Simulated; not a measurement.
# ZnO (P6_3mc): Li_i (void), q = +1

Wanted: the geometry of Li_i (void) at charge +1 in ZnO (P6_3mc), and the states that it brings. We take a cell of 72 host atoms with 1 Li put in.

Program: an electronic-structure code. Level of theory: plane-wave PAW DFT, r2SCAN; relaxation and single points of a defect supercell at fixed charge in a uniform background. Results are calculated unless marked as measured.

## (1) Starting point

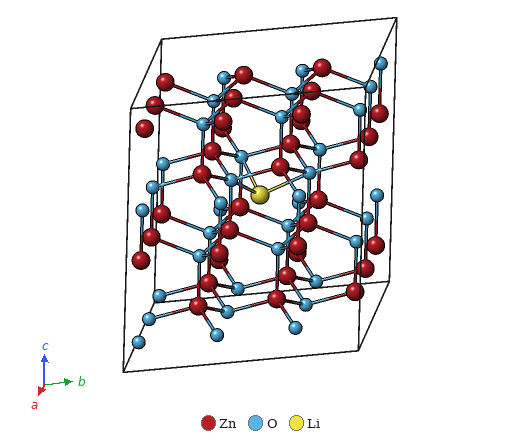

The starting structure, seen slightly off an axis (zinc red, oxygen blue, lithium yellow). Bonds to atoms that aren't drawn are left out.

The cell holds 73 atoms: 36 Zn, 36 O and 1 Li. Its edges and angles: a = 9.705 Å, b = 9.705 Å, c = 10.424 Å, α = 90.0°, β = 90.0°, γ = 120.0°. It derives from ZnO (space group P6_3mc). Nearest the centre at fractional (0.667, 0.667, 0.095): Li73 at 0.00 Å, O68 at 2.11 Å, O60 at 2.11 Å, Zn66 at 2.11 Å, O36 at 2.11 Å, Zn58 at 2.11 Å, Zn34 at 2.11 Å, Zn65 at 2.47 Å. The cell carries charge +1.

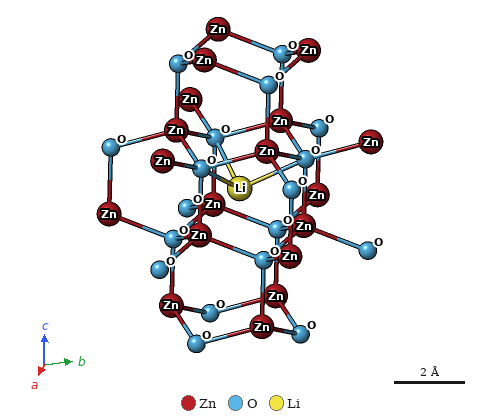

The atoms within 5 Å of the centre.

Structure file:

```xyz
73
Lattice="9.7047 0.0000 0.0000 -4.8523 8.4045 0.0000 0.0000 0.0000 10.4244" Properties=species:S:1:pos:R:3 pbc="T T T"
Zn    1.6174    0.9338    2.6083
Zn    0.0000    1.8677    0.0022
O     1.6174    0.9338    4.5862
O     0.0000    1.8677    1.9801
Zn    1.6174    0.9338    7.8205
Zn    0.0000    1.8677    5.2144
O     1.6174    0.9338    9.7984
O     0.0000    1.8677    7.1923
Zn    0.0000    3.7353    2.6083
Zn   -1.6174    4.6692    0.0022
O     0.0000    3.7353    4.5862
O    -1.6174    4.6692    1.9801
Zn    0.0000    3.7353    7.8205
Zn   -1.6174    4.6692    5.2144
O     0.0000    3.7353    9.7984
O    -1.6174    4.6692    7.1923
Zn   -1.6174    6.5368    2.6083
Zn   -3.2349    7.4707    0.0022
O    -1.6174    6.5368    4.5862
O    -3.2349    7.4707    1.9801
Zn   -1.6174    6.5368    7.8205
Zn   -3.2349    7.4707    5.2144
O    -1.6174    6.5368    9.7984
O    -3.2349    7.4707    7.1923
Zn    4.8523    0.9338    2.6083
Zn    3.2349    1.8677    0.0022
O     4.8523    0.9338    4.5862
O     3.2349    1.8677    1.9801
Zn    4.8523    0.9338    7.8205
Zn    3.2349    1.8677    5.2144
O     4.8523    0.9338    9.7984
O     3.2349    1.8677    7.1923
Zn    3.2349    3.7353    2.6083
Zn    1.6174    4.6692    0.0022
O     3.2349    3.7353    4.5862
O     1.6174    4.6692    1.9801
Zn    3.2349    3.7353    7.8205
Zn    1.6174    4.6692    5.2144
O     3.2349    3.7353    9.7984
O     1.6174    4.6692    7.1923
Zn    1.6174    6.5368    2.6083
Zn    0.0000    7.4707    0.0022
O     1.6174    6.5368    4.5862
O     0.0000    7.4707    1.9801
Zn    1.6174    6.5368    7.8205
Zn    0.0000    7.4707    5.2144
O     1.6174    6.5368    9.7984
O     0.0000    7.4707    7.1923
Zn    8.0872    0.9338    2.6083
Zn    6.4698    1.8677    0.0022
O     8.0872    0.9338    4.5862
O     6.4698    1.8677    1.9801
Zn    8.0872    0.9338    7.8205
Zn    6.4698    1.8677    5.2144
O     8.0872    0.9338    9.7984
O     6.4698    1.8677    7.1923
Zn    6.4698    3.7353    2.6083
Zn    4.8523    4.6692    0.0022
O     6.4698    3.7353    4.5862
O     4.8523    4.6692    1.9801
Zn    6.4698    3.7353    7.8205
Zn    4.8523    4.6692    5.2144
O     6.4698    3.7353    9.7984
O     4.8523    4.6692    7.1923
Zn    4.8523    6.5368    2.6083
Zn    3.2349    7.4707    0.0022
O     4.8523    6.5368    4.5862
O     3.2349    7.4707    1.9801
Zn    4.8523    6.5368    7.8205
Zn    3.2349    7.4707    5.2144
O     4.8523    6.5368    9.7984
O     3.2349    7.4707    7.1923
Li    3.2349    5.6030    0.9911
```

Known beforehand: the electronic dielectric constant, (5.30, 5.30, 5.34), and the static one, (10.07, 10.07, 10.93), from a response run on this crystal (DFPT, PBEsol) at that run's own cell.

The cell's shortest repeat is 9.7 Å.

## (2) Geometry, r2SCAN

Random displacements of about 0.05 Å break the site symmetry at the start, so that the relaxation can reach a distorted minimum if there is one. Forces are taken at one point at (¼, ¼, ¼). The cell holds 1 electron fewer than the neutral one, with a uniform background that keeps it neutral on the whole.

qp1.relax/input.yaml

```yaml
crystal:
  lattice:
    - [3.23489549, 0.0, 0.0]
    - [-1.61744775, 2.80150168, 0.0]
    - [0.0, 0.0, 5.2122085]
  atoms:
    - { symbol: Zn, position: [0.66666667, 0.33333333, 0.50041752] }
    - { symbol: Zn, position: [0.33333333, 0.66666667, 0.00041752] }
    - { symbol: O, position: [0.66666667, 0.33333333, 0.87989248] }
    - { symbol: O, position: [0.33333333, 0.66666667, 0.37989248] }
  supercell: [3, 3, 2]
  defects:
    - { interstitial: { symbol: Li, position: [0.666667, 0.666667, 0.095078] } }
total_charge: 1
basis:
  ecutwfc: 500
  xc_grid: 2
hamiltonian:
  xc: r2scan
  pseudopotentials: { kind: paw, paw: { folder: soft_1 } }
kpoints:
  mp_grid: { grid: [1, 1, 1], shift: [0.25, 0.25, 0.25] }
scf:
  occupations: { method: fixed }
  max_iter: 80
output:
  forces: true
  charged_corrections: { epsilon: [5.3, 5.3, 5.34], static_epsilon: [10.07, 10.07, 10.93] }
relax:
  f_tol: 0.02
  max_steps: 80
  random_displacement: { amplitude: 0.05, seed: 3992 }
checkpoint:
  write: "../qp1.relax.run"
  compress: false
  write_wavefunctions: true
  write_every: 100000
```

Launch:

```bash
dft run input.yaml --threads 4 --pin off --max-ram 15073MiB --backend cpu --events-out ev --progress --plain --runs-dir out
```

Numbers of over 12 decimals in the logs are rounded to 6 here.

The log of the run:

```text
[... repeated set-up lines and file paths are left out, and long positions are rounded to six places ...]
Engine: dft, aarch64-unknown-linux-gnu
Pseudopotentials: kind: paw
Pseudopotential: Zn, paw, valence charge 12, recommended cutoff 500 eV (meta_gga), soft_1/Zn.paw
Pseudopotential: O, paw, valence charge 6, recommended cutoff 500 eV (meta_gga), soft_1/O.paw
Pseudopotential: Li, paw, valence charge 3, recommended cutoff 500 eV (meta_gga), soft_1/Li.paw
Functional definition: r2SCAN
  parameter k0 = 0.174
  parameter k1 = 0.065
  parameter a1 = 4.9479
  exchange = r2scan_x(k0 = k0, k1 = k1, a1 = a1)
  correlation = r2scan_c
Crystal: 73 atoms, lattice volume = 850.248 Å³
Basis set: ecut = 500 eV, 21561 PW (Γ), exchange–correlation on 144×144×160 points (8 copies of the dense FFT grid, shifted against one another)
Bands: 398, of which v1, the nominal top of the filled ones, is band 325 counted from 1 (324 counted from 0)
Symmetry: 1 space group operations
k-points: 1
Non-local potential: Zn, projectors of the file, l = 0: 2, l = 1: 2, l = 2: 3, l = 3: 1
Non-local potential: O, projectors of the file, l = 0: 2, l = 1: 2, l = 2: 1
Non-local potential: Li, projectors of the file, l = 0: 3, l = 1: 2, l = 2: 1
PAW form: soft (Blöchl's): semilocal exchange-correlation on the pseudo side does not see the compensation charge
PAW frozen core: Zn, regenerated for the run's functional (the file was generated under x = pbe(κ = 0.804, μ = 0.219515), c = pbe(β = 0.066725))
PAW frozen core: O, regenerated for the run's functional (the file was generated under x = pbe(κ = 0.804, μ = 0.219515), c = pbe(β = 0.066725))
PAW one-centre angular grid: Zn, 590 points (default); XC on 160 Gauss nodes
PAW one-centre angular grid: O, 302 points (default); XC on 160 Gauss nodes
PAW one-centre angular grid: Li, 302 points (default); XC on 295 of its mesh's 2161 points in the sphere
Initial density: superposition of atomic densities (chi_scale 0.1, normalization cell, long waves kept (reshape's long-wave potential 0.17 eV rms))
Initial wavefunctions: pseudopotential atomic-orbital guess
Functional: x = r2scan, c = r2scan; τ floored in thin density (d = 2e-4 eV/Å³)
SCF iter   1: F=—  HF=-140451.805052 eV  |F-HF|=—  |Δ(HF+E_count)|=         —  Δρ=1.32e-1  dr2=7.84e1  dr2_τ=1.50e0  ethr=3.10e-3  ⟨swp⟩=5.0  Hψ=1450  notcnv=0  defer=71
preconditioner: auto → Resta (q_TF=auto, 2.609 Å⁻¹)  ε∞=5.7  [insulator: Δε(μ)=3.057 eV  Ē_g=14.962 eV  n_scr=242 (ndim 8)  ℏωp=32.4 eV  f_vac=0.000  ε∞_Penn≈5.7]
SCF iter   2: F=—  HF=-140431.097539 eV  |F-HF|=—  |Δ(HF+E_count)|=    2.07e1  Δρ=3.13e-2  dr2=7.53e0  dr2_τ=3.38e-1  ethr=3.10e-3  ⟨swp⟩=3.0  Hψ=728  notcnv=0  defer=71
SCF iter   3: F=—  HF=-140430.007771 eV  |F-HF|=—  |Δ(HF+E_count)|=    1.09e0  Δρ=2.20e-2  dr2=3.49e0  dr2_τ=7.02e-2  ethr=1.16e-3  ⟨swp⟩=2.0  Hψ=725  notcnv=0  defer=70
SCF iter   4: F=—  HF=-140430.008836 eV  |F-HF|=—  |Δ(HF+E_count)|=   1.06e-3  Δρ=8.89e-3  dr2=3.33e-1  dr2_τ=1.25e-2  ethr=5.37e-4  ⟨swp⟩=3.0  Hψ=622  notcnv=0  defer=71
SCF iter   5: F=—  HF=-140430.246179 eV  |F-HF|=—  |Δ(HF+E_count)|=   2.37e-1  Δρ=3.85e-3  dr2=1.16e-1  dr2_τ=6.85e-3  ethr=5.13e-5  ⟨swp⟩=2.0  Hψ=728  notcnv=0  defer=70
SCF iter   6: F=—  HF=-140430.214091 eV  |F-HF|=—  |Δ(HF+E_count)|=   3.21e-2  Δρ=1.59e-3  dr2=1.14e-2  dr2_τ=1.11e-4  ethr=1.78e-5  ⟨swp⟩=2.0  Hψ=657  notcnv=0  defer=71
SCF iter   7: F=—  HF=-140430.218104 eV  |F-HF|=—  |Δ(HF+E_count)|=   4.01e-3  Δρ=5.51e-4  dr2=1.63e-3  dr2_τ=7.36e-5  ethr=1.76e-6  ⟨swp⟩=2.0  Hψ=657  notcnv=0  defer=71
SCF iter   8: F=—  HF=-140430.218662 eV  |F-HF|=—  |Δ(HF+E_count)|=   5.57e-4  Δρ=3.05e-4  dr2=4.23e-4  dr2_τ=1.17e-5  ethr=2.51e-7  ⟨swp⟩=2.0  Hψ=721  notcnv=0  defer=69
SCF iter   9: F=—  HF=-140430.218432 eV  |F-HF|=—  |Δ(HF+E_count)|=   2.30e-4  Δρ=5.20e-5  dr2=2.00e-5  dr2_τ=7.34e-7  ethr=6.51e-8  ⟨swp⟩=2.0  Hψ=619  notcnv=0  defer=69
SCF iter  10: F=-140430.218432 eV  HF=-140430.218437 eV  |F-HF|=5.02e-6  |Δ(HF+E_count)|=   5.70e-6  Δρ=3.22e-5  dr2=6.46e-6  dr2_τ=7.71e-7  ethr=1.54e-9  ⟨swp⟩=4.0  Hψ=1340  notcnv=0
SCF 1 converged in 10 iterations: F = -140430.218432 eV  dr2 = 6.46e-6
  greatest PAW one-centre occupation: 0.999 electrons in one spin orbital (limit 2), on the Li atom at site 72 (counted from 0), in its partial waves of l = 0
relax step   1: F+E_penalty+E_count = -140430.21843219 eV  Δ(F+E_penalty+E_count) = +0.000e0 eV  max|allowed force component| = 2.635e0 eV/Å  Δτ_max = 0.0000 Å  (10 SCF iters, dr2 threshold 1.00e-5 eV, accepted)
[... the SCF cycles and remarks between the steps are left out from here to the last step ...]
relax step   2: F+E_penalty+E_count = -140431.60897784 eV  Δ(F+E_penalty+E_count) = -1.391e0 eV  max|allowed force component| = 1.564e0 eV/Å  Δτ_max = 0.0780 Å  (6 SCF iters, dr2 threshold 1.00e-4 eV, accepted)
relax step   3: F+E_penalty+E_count = -140432.41409574 eV  Δ(F+E_penalty+E_count) = -8.051e-1 eV  max|allowed force component| = 2.029e-1 eV/Å  Δτ_max = 0.1281 Å  (7 SCF iters, dr2 threshold 1.00e-4 eV, accepted)
relax step   4: F+E_penalty+E_count = -140432.43984231 eV  Δ(F+E_penalty+E_count) = -2.575e-2 eV  max|allowed force component| = 9.006e-2 eV/Å  Δτ_max = 0.1305 Å  (7 SCF iters, dr2 threshold 2.57e-6 eV, accepted)
relax step   5: F+E_penalty+E_count = -140432.44269158 eV  Δ(F+E_penalty+E_count) = -2.849e-3 eV  max|allowed force component| = 7.351e-2 eV/Å  Δτ_max = 0.0416 Å  (7 SCF iters, dr2 threshold 5.07e-7 eV, accepted)
relax step   6: F+E_penalty+E_count = -140432.44577309 eV  Δ(F+E_penalty+E_count) = -3.082e-3 eV  max|allowed force component| = 9.219e-3 eV/Å  Δτ_max = 0.0082 Å  (6 SCF iters, dr2 threshold 1.06e-6 eV, accepted)
iter 1 solved again at ethr=1.48e-10 eV; its pass at ethr=3.10e-3 eV (dr2=9.65e-7 eV) is discarded
SCF iter   1: F=—  HF=-140432.445774 eV  |F-HF|=—  |Δ(HF+E_count)|=         —  Δρ=1.20e-5  dr2=9.66e-7  dr2_τ=2.33e-8  ethr=1.48e-10  ⟨swp⟩=1.0  Hψ=1007  notcnv=0  defer=67
SCF iter   2: F=—  HF=-140432.445774 eV  |F-HF|=—  |Δ(HF+E_count)|=   3.48e-7  Δρ=4.20e-6  dr2=2.63e-7  dr2_τ=6.79e-9  ethr=1.48e-10  ⟨swp⟩=2.0  Hψ=619  notcnv=0  defer=67
SCF iter   3: F=—  HF=-140432.445774 eV  |F-HF|=—  |Δ(HF+E_count)|=   3.42e-8  Δρ=2.45e-6  dr2=1.43e-7  dr2_τ=1.25e-9  ethr=1.54e-11  ⟨swp⟩=3.0  Hψ=1015  notcnv=0
SCF iter   4: F=-140432.445774 eV  HF=-140432.445774 eV  |F-HF|=1.19e-8  |Δ(HF+E_count)|=   1.57e-8  Δρ=1.11e-6  dr2=1.78e-8  dr2_τ=8.16e-10  ethr=1.54e-11  ⟨swp⟩=3.0  Hψ=1052  notcnv=0
SCF 7 converged in 4 iterations: F = -140432.445774 eV  dr2 = 1.78e-8
relax step   7: F+E_penalty+E_count = -140432.44577396 eV  Δ(F+E_penalty+E_count) = -8.684e-7 eV  max|allowed force component| = 9.320e-3 eV/Å  Δτ_max = 0.0000 Å  (4 SCF iters, accepted)
NSCF: frozen V_eff on 1 k-points
the band table was solved once a step of the walk had ended and its energy, with any forces and stress, was formed, with the checks that follow a solve (1539 applications of the Hamiltonian). They found nothing against the state; [...]
iter 1 solved again at ethr=2.73e-12 eV; its pass at ethr=3.10e-3 eV (dr2=1.78e-8 eV) is discarded
SCF iter   1: F=—  HF=-140432.445774 eV  |F-HF|=—  |Δ(HF+E_count)|=         —  Δρ=1.11e-6  dr2=1.77e-8  dr2_τ=8.15e-10  ethr=2.73e-12  ⟨swp⟩=3.0  Hψ=1499  notcnv=0
SCF iter   2: F=-140432.445774 eV  HF=-140432.445774 eV  |F-HF|=3.00e-9  |Δ(HF+E_count)|=   2.12e-9  Δρ=4.96e-7  dr2=6.26e-9  dr2_τ=1.78e-10  ethr=2.73e-12  ⟨swp⟩=3.0  Hψ=903  notcnv=0
SCF 8 converged in 2 iterations: F = -140432.445774 eV  dr2 = 6.26e-9
NSCF: frozen V_eff on 1 k-points
the band table was solved once a step of the walk had ended and its energy, with any forces and stress, was formed, with the checks that follow a solve (1118 applications of the Hamiltonian). They found nothing against the state; [...]
SCF converged after 2 iterations
Free energy (F): -140432.445774 eV
Harris-Foulkes:  -140432.445774 eV  (|F-HF|=3.00e-9)
Internal energy: -140432.445774 eV  (E = F + TS)
E sigma→0 (E₀):  -140432.445774 eV
Fermi energy:    6.790682 eV
--- Per-component energies (eV) ---
  E_band       = 824.523864
  E_kinetic    = 11348.774978
  E_local      = -79904.026557  (includes V_loc(G=0)·N_el)
  E_nonlocal   = 31786.631765
  E_hartree    = 30119.031477
  E_xc         = -5047.563703
  E_vxc        = -5489.516872  (∫ρ·V_xc dr)
  E_paw        = -75025.810144  (= ΣΔE_a)
  E_vpaw       = -17478.628350  (= ΣTr[D̂ρ^β])
  E_aug_tail   = 0.011990  (compensation charges beyond the density's cutoff)
  E_vtau       = 323.214576  (kinetic-family band-sum trace: ∫τ·v_τ [+ j·A + Jᵃ·Aᵃ] dr)
  E_ewald      = -53701.771492
  E_core_change = -7.724088  (= ΣΔE_core)
  E_smearing   = -0.000000  (= −TS)
  E_closure    = 0.000000  (closes the sum)
  E_deformation_potential = 14.321337  (in the stress; not in F)
  Σ components = -140432.445774   (vs F -140432.445774, Δ=0.00e0)
--- Forces (eV/Å), atoms counted from 1 ---
  atom   1  Zn     0.00060045    -0.00263985    -0.00160672
  atom   2  Zn    -0.00036168     0.00219925    -0.00341814
  [... 30 atoms left out ...]
  atom  33  Zn     0.00128581    -0.00117553    -0.00140415
  atom  34  Zn    -0.00318543     0.00073811    -0.00627115
  [... 1 atom left out ...]
  atom  36  O     -0.00288435     0.00702809     0.00576353
  [... 4 atoms left out ...]
  atom  41  Zn     0.00412176    -0.00478160    -0.00201927
  [... 16 atoms left out ...]
  atom  58  Zn     0.00242559     0.00087629    -0.00418993
  [... 1 atom left out ...]
  atom  60  O      0.00308361     0.00438037     0.00269796
  [... 4 atoms left out ...]
  atom  65  Zn    -0.00487587    -0.00472707    -0.00564352
  atom  66  Zn     0.00001224     0.00469306    -0.00358248
  [... 1 atom left out ...]
  atom  68  O     -0.00126477     0.00389147     0.00603444
  [... 4 atoms left out ...]
  atom  73  Li    -0.00032338    -0.00933341     0.00269865
  max |Σ_I F_I| component: 5.43e-3 eV/Å
--- Charged-cell corrections in eV (Makov–Payne, q = +1.000 e, ε = [10.070, 10.070, 10.930]) ---
  F (periodic)     = -140432.445774  (uncorrected; the corrections below are reported, never added to it)
  E_corr1          = +0.209311  (monopole, q²α_M/2ε̄L, of the cell on which ε is isotropic)
  F Makov-Payne    = -140432.236463  (F + E_corr1; no measured alignment; for a localised charge, not one spread in a band: unchecked)
  no potential alignment in this run, which stands beside a crystal: run the host's input off dft write-host-input, and read the two finished runs by dft place-levels (neither reads a slab, a wire or a sheet, whose cell leaves a vacuum)
--- Band table (eV) ---
  k-point 0: bands = ["-38.8659", "-12.0558", "-11.9460", "-11.9166", [... 390 left out ...] "17.7709", "17.8397", "17.8834", "17.9165"]
--- Relaxed structure (7 steps of the walk, 7 accepted, 0 SCFs on fresh bases) ---
  F+E_penalty+E_count = -140432.44577396 eV   max|allowed force component| = 9.320e-3 eV/Å
  atoms:
    - { symbol: Zn, position: [0.222957, 0.111425, 0.250826] }
    - { symbol: Zn, position: [0.112194, 0.221987, 0.000411] }
    [... 30 atoms left out ...]
    - { symbol: Zn, position: [0.550332, 0.432620, 0.259316] }
    - { symbol: Zn, position: [0.430420, 0.549010, -0.009711] }
    [... 1 atom left out ...]
    - { symbol: O, position: [0.455364, 0.561091, 0.186187] }
    [... 4 atoms left out ...]
    - { symbol: Zn, position: [0.550284, 0.784181, 0.259192] }
    [... 16 atoms left out ...]
    - { symbol: Zn, position: [0.785326, 0.548457, -0.010107] }
    [... 1 atom left out ...]
    - { symbol: O, position: [0.773457, 0.560780, 0.186146] }
    [... 4 atoms left out ...]
    - { symbol: Zn, position: [0.901843, 0.784056, 0.259438] }
    - { symbol: Zn, position: [0.785084, 0.903926, -0.009827] }
    [... 1 atom left out ...]
    - { symbol: O, position: [0.773307, 0.879099, 0.186197] }
    [... 4 atoms left out ...]
    - { symbol: Li, position: [0.667943, 0.666959, 0.118598] }
```

Elapsed: 4 min, on 4 threads of Arm Neoverse V1, shared host; peak memory 2.9 GiB; 16 min of CPU time.

Step by step:

| step | energy less that of the first step (eV) | largest force component (eV/Å) |
| --- | --- | --- |
| 1 | 0.0000 | 2.6353 |
| 2 | -1.3905 | 1.5643 |
| 3 | -2.1957 | 0.2029 |
| 4 | -2.2214 | 0.0901 |
| 5 | -2.2243 | 0.0735 |
| 6 | -2.2273 | 0.0092 |
| 7 | -2.2273 | 0.0093 |

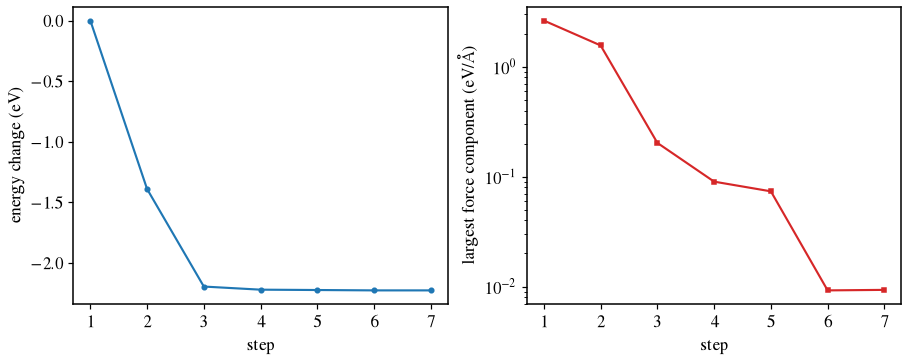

Energy and largest force along the relaxation.

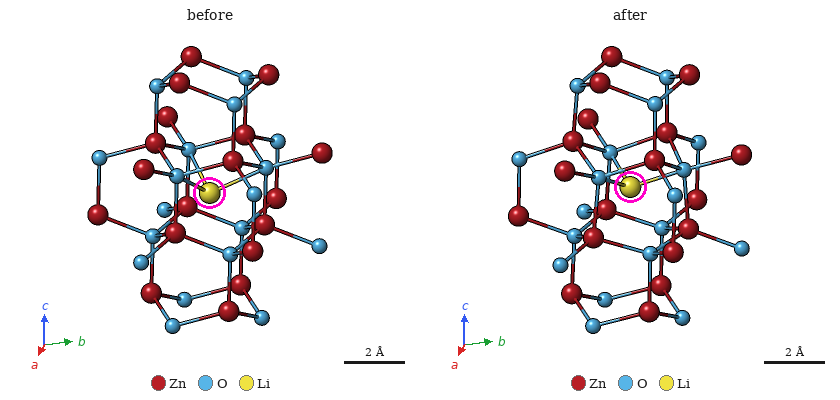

Before and after: the atoms that start within 5 Å of the centre. Li73, which moves most, is ringed if it is among them.

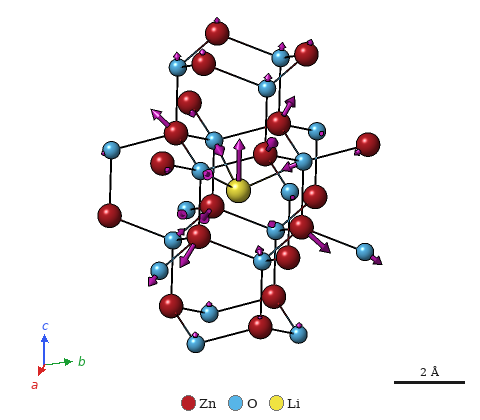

Displacements in the relaxation from the typed sites near the centre, exaggerated, the mean shift taken out; the longest in the cell stands for 0.24 Å.

The atoms that moved most (Å, from the sites as typed, ahead of the random displacement, the mean shift of all atoms taken out):

| atom | dx | dy | dz | length |
| --- | --- | --- | --- | --- |
| Li73 | 0.008 | -0.001 | 0.244 | 0.245 |
| Zn58 | 0.104 | -0.063 | -0.108 | 0.163 |
| Zn66 | -0.005 | 0.123 | -0.105 | 0.162 |
| Zn34 | -0.108 | -0.058 | -0.104 | 0.161 |
| Zn65 | 0.092 | 0.049 | 0.096 | 0.142 |
| Zn33 | 0.003 | -0.103 | 0.094 | 0.139 |
| Zn41 | -0.085 | 0.050 | 0.093 | 0.136 |
| O36 | 0.076 | 0.043 | -0.040 | 0.096 |

The largest force component ends at 0.0093 eV/Å, within the tolerance of 0.02 eV/Å. The energy fell by 2.23 eV, counted from the randomly displaced start.

Neighbours of Li73 at the end:

| atom | distance (Å) |
| --- | --- |
| O60 | 1.913 |
| O68 | 1.917 |
| O36 | 1.921 |
| Zn58 | 2.394 |
| Zn66 | 2.400 |
| Zn34 | 2.403 |
| Zn65 | 2.454 |
| Zn33 | 2.456 |
| Zn41 | 2.459 |

[end of part 1 of 2]

[Logs are printed without paths, hosts, clocks, repeated set-up lines and the standing remarks that a program may print on its own settings, such as how far it seeks lower states.]

[Hosts, paths, dates, database ids (printed as entryN), source tags and the programs' standing remarks are cut or masked in the printed files.]

[A defect's name tells the site on which it was built; relaxed atoms can leave that site.]

[For some hosts the program warned that the k-mesh of the response run may be too coarse for force constants and the static dielectric constant; such warnings are not shown here.]
